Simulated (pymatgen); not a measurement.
# Ca₂Si in two crystal structures

Ca₂Si is shown here in two structures: cubic Fm3̄m with a = 7.170 Å, and orthorhombic Pnma with a = 7.605 Å, b = 4.832 Å and c = 9.022 Å; both cells were computed by DFT. Both patterns are computed, not measured: kinematic X-ray intensities for Mo Kα radiation (0.7107 Å) from 1° to 20°, with B factors of 1.0 to 1.3 Å² and neutral spherical atoms. Lines under 2 % of the strongest are left out.

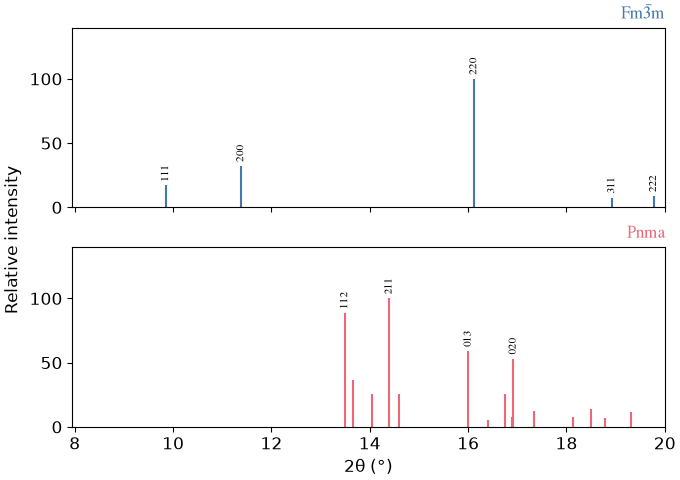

A line at 11.38° (32 %) points to Fm3̄m: Pnma has none within 0.6° of it. A line at 14.39° (100 %) points to Pnma: Fm3̄m has none within 0.6° of it. The Fm3̄m form takes 30.7 Å³ an atom, the Pnma form 27.6 Å³. The simulation doesn't tell which of the two is stable.

Run times and hardware (pymatgen, X-ray powder pattern, Ca2Si): 2 runs, 1.4 to 1.8 s each, on 1 thread of Arm Neoverse V1, shared host.
